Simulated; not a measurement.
# Which axis? Three views of CaMn₂As₂

CaMn₂As₂ in the trigonal space group P3̄m1, with a = 4.154 Å and c = 6.956 Å. Cell and atoms were relaxed with PBE.

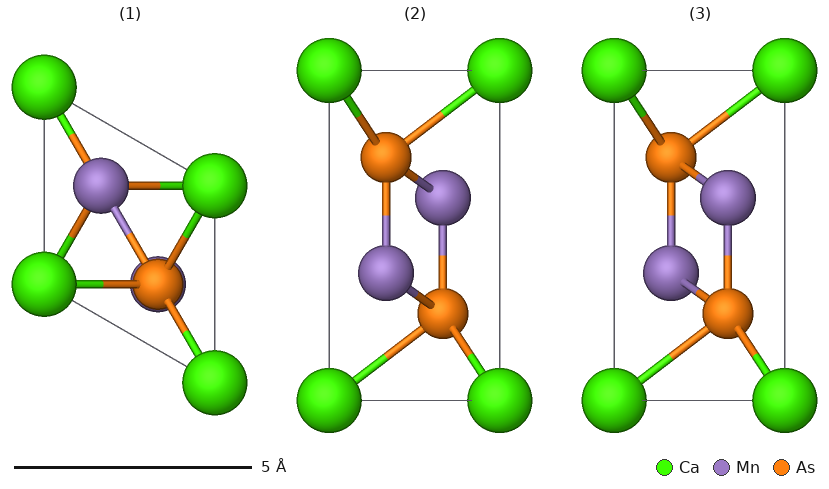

**Which panel looks down c?** Panel (1). Down c the outline of a hexagonal cell is a rhombus with angles of 60° and 120°, 4.15 Å on a side. The other two show rectangles of 3.60 by 6.96 Å, since a and b make an angle of 120° and so one of them is seen foreshortened.

Atoms that lie behind one another merge in such a view: the 12 balls drawn show at 8 places down a, 8 places down b and 6 places down c.

Run time: 1.7 min on 4 threads of Arm Neoverse V2, shared host (cell relaxation, PBE, spin-polarised, CaMn2As2, 5 atoms, k-mesh 9×9×6, cutoff 420 eV).
